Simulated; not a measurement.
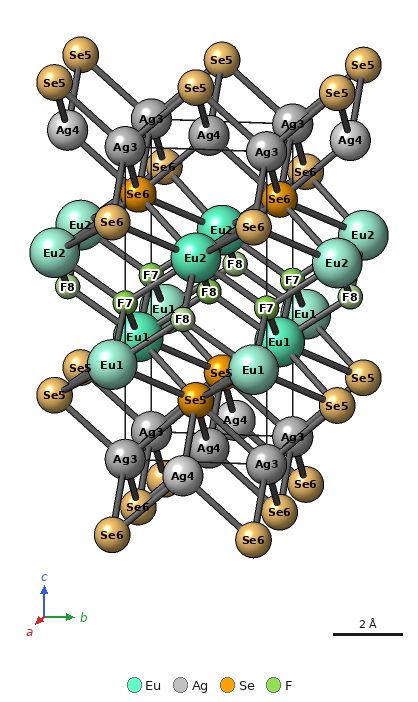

The structure as given in the input (ball-and-stick view of the cell of the calculation, seen slightly off an axis; neighbours outside the cell are drawn fainter; atoms are numbered from 1 in the order of the input). An atom can appear more than once, as a periodic image.

EuAgSeF: single-point calculation (part 1 of 2)

System: EuAgSeF (8 atoms in the cell).
Method: DFT PBEsol, scalar-relativistic, plane waves, PAW, spin-polarised.

The structure derives from an entry of the Crystallography Open Database. Figures and captions count atoms from 1; the log counts them from 0 in places.

Input file
```yaml
crystal:
  lattice:
    - [4.16807126, 0.0, 0.0]
    - [0.0, 4.16807126, 0.0]
    - [0.0, 0.0, 9.24892492]
  atoms:
    - { symbol: Eu, position: [0.5, 0.0, 0.34758], spin: 7.0 }
    - { symbol: Eu, position: [0.0, 0.5, 0.65242], spin: 7.0 }
    - { symbol: Ag, position: [0.0, 0.0, 0.0] }
    - { symbol: Ag, position: [0.5, 0.5, 0.0] }
    - { symbol: Se, position: [0.0, 0.5, 0.1968] }
    - { symbol: Se, position: [0.5, 0.0, 0.8032] }
    - { symbol: F, position: [0.0, 0.0, 0.5] }
    - { symbol: F, position: [0.5, 0.5, 0.5] }
basis:
  ecutwfc: 420
kpoints:
  mp_grid: { grid: [4, 4, 2] }
hamiltonian:
  xc: pbesol
scf:
  occupations: { method: gaussian, width: 0.1 }
  lower_state_search: "off"
output:
  forces: true
  stress: true
  eigenvalues: true
  populations: true
  hubbard: { sites: [{ species: Eu, l: f }] }
magnetization:
  spin_polarized: true
```

Run on 8 threads of Intel Xeon @ 2.50GHz (Skylake/Cascade Lake), 32 GiB of memory available, shared host.

Launch command:
```bash
dft run input.yaml --threads 8 --pin off --max-ram 14336MiB --backend cpu --events-out ev --progress --plain --runs-dir out
```

Log
```
Eu: projections on atomic orbitals take those of the free atom [Kr 4d10] 4f7 5s2 5p6 5d0 6s2, of charge +0.00 (hamiltonian.pseudopotentials.projection_atoms); the dataset's partial waves leave at most 1.0e-3 of an orbital's norm unspanned inside its sphere
Engine: dft, x86_64-unknown-linux-gnu
Pseudopotentials: kind: paw
Pseudopotential: Eu, paw, valence charge 17, recommended cutoff 420 eV (normal), Eu.paw
Pseudopotential: Ag, paw, valence charge 19, recommended cutoff 420 eV (normal), Ag.paw
Pseudopotential: Se, paw, valence charge 16, recommended cutoff 420 eV (normal), Se.paw
Pseudopotential: F, paw, valence charge 7, recommended cutoff 420 eV (normal), F.paw
Functional definition: PBEsol
  exchange = pbesol_x
  correlation = pbesol_c
Crystal: 8 atoms, lattice volume = 160.680 Å³
Basis set: ecut = 420 eV, 3111 PW (Γ), exchange–correlation on 60×60×128 points (8 copies of the dense FFT grid, shifted against one another)
Bands: 80, of which v1, the nominal top of the filled ones, is band 59 counted from 1 (58 counted from 0)
Symmetry: 16 space group operations
Space group: P4/nmm (ITA 129), of the structure as read, at distance tolerance 5.4e-5 Å
Magnetic group: BNS 129.411 (UNI 1071), of the structure as read, at distance tolerance 5.4e-5 Å
k-points: 12 of 32
Non-local potential: Eu, projectors of the file, l = 0: 3, l = 1: 2, l = 2: 2, l = 3: 3
Non-local potential: Ag, projectors of the file, l = 0: 3, l = 1: 2, l = 2: 2, l = 3: 1
Non-local potential: Se, projectors of the file, l = 0: 2, l = 1: 2, l = 2: 3, l = 3: 1
Non-local potential: F, projectors of the file, l = 0: 2, l = 1: 2, l = 2: 1
PAW form: soft (Blöchl's): semilocal exchange-correlation on the pseudo side does not see the compensation charge
PAW frozen core: Eu, regenerated for the run's functional, and the local potential with it (the file was generated under x = pbe(κ = 0.804, μ = 0.2195149727645171), c = pbe(β = 0.06672455060314922))
PAW frozen core: Ag, regenerated for the run's functional, and the local potential with it (the file was generated under x = pbe(κ = 0.804, μ = 0.2195149727645171), c = pbe(β = 0.06672455060314922))
PAW frozen core: Se, regenerated for the run's functional, and the local potential with it (the file was generated under x = pbe(κ = 0.804, μ = 0.2195149727645171), c = pbe(β = 0.06672455060314922))
PAW frozen core: F, regenerated for the run's functional, and the local potential with it (the file was generated under x = pbe(κ = 0.804, μ = 0.2195149727645171), c = pbe(β = 0.06672455060314922))
PAW one-centre angular grid: Eu, 590 points (default); XC on 64 Gauss nodes
PAW one-centre angular grid: Ag, 590 points (default); XC on 64 Gauss nodes
PAW one-centre angular grid: Se, 590 points (default); XC on 64 Gauss nodes
PAW one-centre angular grid: F, 110 points (default); XC on 64 Gauss nodes
Initial density: superposition of atomic densities (chi_scale 0.1, normalization cell, long waves of neutral atoms (reshape's long-wave potential 6.12 eV rms, cloud 2.02 Å wide))
Starting moments: Σ|m| = 14 μB on 2 of 8 sites
Initial wavefunctions: pseudopotential atomic-orbital guess
Functional: x = pbesol(κ = 0.804, μ = 0.12345679012345678), c = pbesol(β = 0.046)
SCF iter   1: F=—  HF=-44835.930922 eV  |F-HF|=—  |Δ(HF+E_count)|=         —  Δρ=2.41e-1 (↑2.41e-1 ↓1.81e-1)  dr2=4.06e1  dr2_m=5.81e1  M=14.000 μB ∫|m|=14.666 μB  β_m=1.00  ethr=3.10e-3  ⟨swp⟩=5.7  Hψ=6379  notcnv=0  defer=11
preconditioner: auto → Resta (q_TF=auto, 2.591 Å⁻¹)  ε∞=6.4  [insulator: Δε(μ)=0.443 eV  Ē_g=11.163 eV  σ=0.100 eV  W_gap=0.81  n_scr=54 (ndim 8)  ℏωp=25.9 eV  f_vac=0.001  D(μ)=0.81/eV (n_scr^D=2)  ε∞_Penn≈6.4]
spin=Collinear: Resta preconditioning applied to the charge; magnetization (m = ρ↑ − ρ↓) channel mixes plain (no charge-response kernel on spin).
SCF iter   2: F=—  HF=-44817.444948 eV  |F-HF|=—  |Δ(HF+E_count)|=    1.85e1  Δρ=3.29e-2 (↑3.29e-2 ↓2.62e-2)  dr2=5.78e0  dr2_m=7.99e-1  M=13.904 μB ∫|m|=14.135 μB  β_m=1.00  ethr=3.10e-3  ⟨swp⟩=3.5  Hψ=4627  notcnv=0  defer=226
SCF iter   3: F=—  HF=-44822.607850 eV  |F-HF|=—  |Δ(HF+E_count)|=    5.16e0  Δρ=1.76e-2 (↑1.76e-2 ↓8.09e-3)  dr2=1.51e0  dr2_m=7.38e-2  M=13.937 μB ∫|m|=14.120 μB  β_m=1.00  ethr=3.10e-3  ⟨swp⟩=2.7  Hψ=3269  notcnv=0  defer=219
SCF iter   4: F=—  HF=-44827.433689 eV  |F-HF|=—  |Δ(HF+E_count)|=    4.83e0  Δρ=7.10e-3 (↑7.10e-3 ↓6.82e-3)  dr2=4.38e-1  dr2_m=1.19e-2  M=13.898 μB ∫|m|=14.035 μB  β_m=0.30  ethr=1.28e-3  ⟨swp⟩=3.7  Hψ=3798  notcnv=0  defer=218
SCF iter   5: F=—  HF=-44830.327100 eV  |F-HF|=—  |Δ(HF+E_count)|=    2.89e0  Δρ=4.98e-3 (↑4.81e-3 ↓4.98e-3)  dr2=1.24e-1  dr2_m=1.05e-2  M=13.935 μB ∫|m|=14.075 μB  β_m=1.00  ethr=3.71e-4  ⟨swp⟩=3.1  Hψ=3261  notcnv=0  defer=218
SCF iter   6: F=—  HF=-44831.693202 eV  |F-HF|=—  |Δ(HF+E_count)|=    1.37e0  Δρ=2.67e-3 (↑2.67e-3 ↓2.09e-3)  dr2=1.68e-2  dr2_m=4.52e-3  M=13.925 μB ∫|m|=14.063 μB  β_m=0.30  ethr=1.05e-4  ⟨swp⟩=3.0  Hψ=4034  notcnv=0  defer=220
SCF iter   7: F=—  HF=-44832.307720 eV  |F-HF|=—  |Δ(HF+E_count)|=   6.15e-1  Δρ=3.24e-3 (↑3.24e-3 ↓1.60e-3)  dr2=1.03e-2  dr2_m=7.01e-3  M=13.918 μB ∫|m|=14.054 μB  β_m=0.30  ethr=1.42e-5  ⟨swp⟩=2.9  Hψ=3096  notcnv=0  defer=220
SCF iter   8: F=—  HF=-44832.588133 eV  |F-HF|=—  |Δ(HF+E_count)|=   2.80e-1  Δρ=1.57e-3 (↑1.11e-3 ↓1.57e-3)  dr2=1.14e-3  dr2_m=2.38e-3  M=13.929 μB ∫|m|=14.065 μB  β_m=1.00  ethr=8.76e-6  ⟨swp⟩=2.0  Hψ=3216  notcnv=0  defer=225
SCF iter   9: F=—  HF=-44832.729051 eV  |F-HF|=—  |Δ(HF+E_count)|=   1.41e-1  Δρ=2.07e-3 (↑2.07e-3 ↓4.45e-4)  dr2=5.40e-3  dr2_m=2.15e-3  M=13.914 μB ∫|m|=14.050 μB  β_m=0.30  ethr=9.67e-7  ⟨swp⟩=3.4  Hψ=3215  notcnv=0  defer=225
SCF iter  10: F=—  HF=-44832.786066 eV  |F-HF|=—  |Δ(HF+E_count)|=   5.70e-2  Δρ=4.51e-4 (↑3.08e-4 ↓4.51e-4)  dr2=1.17e-4  dr2_m=1.86e-4  M=13.927 μB ∫|m|=14.065 μB  β_m=1.00  ethr=9.67e-7  ⟨swp⟩=2.0  Hψ=2710  notcnv=0  defer=225
SCF iter  11: F=—  HF=-44832.817206 eV  |F-HF|=—  |Δ(HF+E_count)|=   3.11e-2  Δρ=2.05e-4 (↑1.91e-4 ↓2.05e-4)  dr2=1.58e-4  dr2_m=1.49e-5  M=13.928 μB ∫|m|=14.066 μB  β_m=1.00  ethr=9.96e-8  ⟨swp⟩=3.0  Hψ=3115  notcnv=0  defer=225
SCF iter  12: F=—  HF=-44832.831406 eV  |F-HF|=—  |Δ(HF+E_count)|=   1.42e-2  Δρ=1.10e-4 (↑7.76e-5 ↓1.10e-4)  dr2=1.17e-5  dr2_m=1.18e-5  M=13.927 μB ∫|m|=14.064 μB  β_m=0.30  ethr=9.96e-8  ⟨swp⟩=2.0  Hψ=2674  notcnv=0  defer=225
Mixer restart at iter 12: flushing history
spin-set hold released at iteration 12 (settled: charge residual and site-moment steps within their bounds): the magnetisation degrees of freedom join the quasi-Newton model from the next iteration; the mixer history was flushed
SCF iter  13: F=—  HF=-44832.838132 eV  |F-HF|=—  |Δ(HF+E_count)|=   6.73e-3  Δρ=1.43e-4 (↑7.15e-5 ↓1.43e-4)  dr2=3.15e-5  dr2_m=1.33e-5  M=13.927 μB ∫|m|=14.064 μB  β_m=0.65  ethr=9.94e-9  ⟨swp⟩=3.0  Hψ=3091  notcnv=0  defer=225
SCF iter  14: F=—  HF=-44832.845105 eV  |F-HF|=—  |Δ(HF+E_count)|=   6.97e-3  Δρ=8.21e-4 (↑8.21e-4 ↓8.11e-5)  dr2=1.03e-3  dr2_m=2.88e-4  M=13.922 μB ∫|m|=14.056 μB  β_m=0.47  ethr=9.94e-9  ⟨swp⟩=3.1  Hψ=3994  notcnv=0  defer=225
SCF iter  15: F=—  HF=-44832.844950 eV  |F-HF|=—  |Δ(HF+E_count)|=   1.55e-4  Δρ=2.04e-4 (↑2.04e-4 ↓8.84e-5)  dr2=2.56e-5  dr2_m=3.09e-5  M=13.926 μB ∫|m|=14.062 μB  β_m=0.73  ethr=9.94e-9  ⟨swp⟩=2.5  Hψ=3054  notcnv=0  defer=225
SCF iter  16: F=—  HF=-44832.844959 eV  |F-HF|=—  |Δ(HF+E_count)|=   8.68e-6  Δρ=1.24e-4 (↑1.24e-4 ↓2.40e-5)  dr2=1.90e-5  dr2_m=7.83e-6  M=13.926 μB ∫|m|=14.062 μB  β_m=0.87  ethr=9.94e-9  ⟨swp⟩=2.0  Hψ=1945  notcnv=0  defer=225
SCF iter  17: F=—  HF=-44832.844957 eV  |F-HF|=—  |Δ(HF+E_count)|=   2.01e-6  Δρ=1.71e-6 (↑1.27e-6 ↓1.71e-6)  dr2=1.04e-8  dr2_m=1.05e-9  M=13.927 μB ∫|m|=14.062 μB  β_m=0.93  ethr=9.94e-9  ⟨swp⟩=2.0  Hψ=2014  notcnv=0  defer=225
SCF iter  18: F=-44832.844957 eV  HF=-44832.844957 eV  |F-HF|=1.32e-8  |Δ(HF+E_count)|=   2.26e-8  Δρ=2.30e-6 (↑2.30e-6 ↓6.92e-7)  dr2=1.55e-8  dr2_m=1.26e-9  M=13.927 μB ∫|m|=14.062 μB  ethr=8.77e-12  ⟨swp⟩=10.5  Hψ=9960  notcnv=0
SCF 1 converged in 18 iterations: F = -44832.844957 eV  dr2 = 1.55e-8
  greatest PAW one-centre occupation: 1.001 electrons in one spin orbital (limit 2), on the Ag atom at site 3 (counted from 0), in its partial waves of l = 0
```

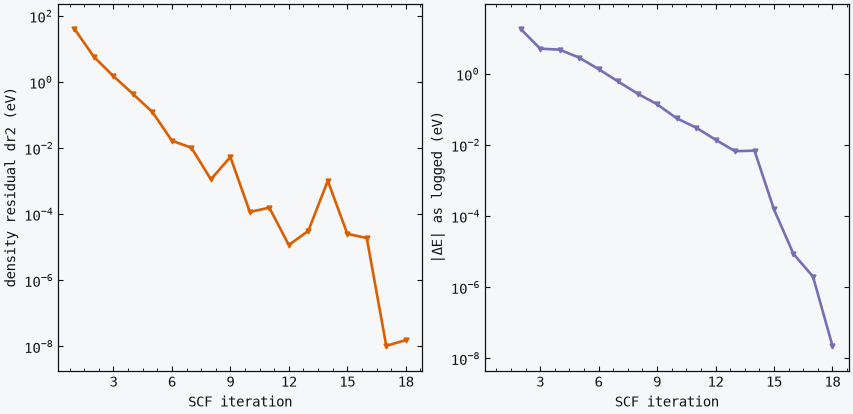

Convergence of the self-consistent field: density residual dr2 and size of the energy change against the SCF iteration. The residual falls unevenly and jumps up by a factor of two or more 3 times on the way down.

```
SCF converged after 18 iterations
Magnetization: 13.9267 μB (65.9633 up, 52.0367 down)
Absolute magnetization: 14.0630 μB (∫|ρ↑−ρ↓|, with the PAW one-centre terms)
Spin contamination: 0.0150 ħ² per cell (⟨S²⟩ above its minimum at these occupations)
Per-site moments (μB) at R_I (Å): [(6.665459020089445, 1.0378714928357062), (6.665459020089445, 1.0378714928357062), (0.004492102204355734, 1.1413876048695881), (0.004492102204355513, 1.1413876048695881), (-0.011318665552740042, 1.1413876048695881), (-0.011318665552740522, 1.1413876048695881), (-0.00491155150585307, 1.0378714928357062), (-0.0049115515058533515, 1.0378714928357062)]
Free energy (F): -44832.844957 eV
Harris-Foulkes:  -44832.844957 eV  (|F-HF|=1.32e-8)
Internal energy: -44832.827694 eV  (E = F + TS)
E sigma→0 (E₀):  -44832.836325 eV
Entropy (-TS):   -0.017263 eV (-2.158 meV/atom)
Fermi energy:    12.587205 eV
--- Per-component energies (eV) ---
  E_band       = -1306.201021
  E_kinetic    = 2404.825987
  E_local      = -15362.890485  (includes V_loc(G=0)·N_el)
  E_nonlocal   = 91.472236
  E_hartree    = 6904.046609
  E_xc         = -1081.822229
  E_vxc        = -1270.796953  (∫ρ·V_xc dr)
  E_paw        = -24374.331304  (= ΣΔE_a)
  E_vpaw       = -976.902710  (= ΣTr[D̂ρ^β])
  E_aug_tail   = 0.003364  (compensation charges beyond the density's cutoff)
  E_ewald      = -13418.052798
  E_core_change = 3.920926  (= ΣΔE_core)
  E_smearing   = -0.017263  (= −TS)
  E_closure    = 0.000000  (closes the sum)
  Σ components = -44832.844957   (vs F -44832.844957, Δ=0.00e0)
--- Forces (eV/Å), atoms counted from 1 ---
  atom   1  Eu     0.00000000     0.00000000    -0.10403797
  atom   2  Eu     0.00000000     0.00000000     0.10403797
  atom   3  Ag     0.00000000     0.00000000     0.00000000
  atom   4  Ag     0.00000000     0.00000000     0.00000000
  atom   5  Se     0.00000000     0.00000000     0.21458508
  atom   6  Se     0.00000000     0.00000000    -0.21458508
  atom   7  F      0.00000000     0.00000000    -0.00000000
  atom   8  F      0.00000000     0.00000000    -0.00000000
  max |Σ_I F_I| component: 1.39e-17 eV/Å
```

Cost: the PBEsol single point behind this (8 atoms in its input) needed 9.5 s (wall time) on 8 threads of Intel Xeon Platinum 8175M (Skylake/Cascade Lake). The machine was shared, so the time is rough. The program was a development build.
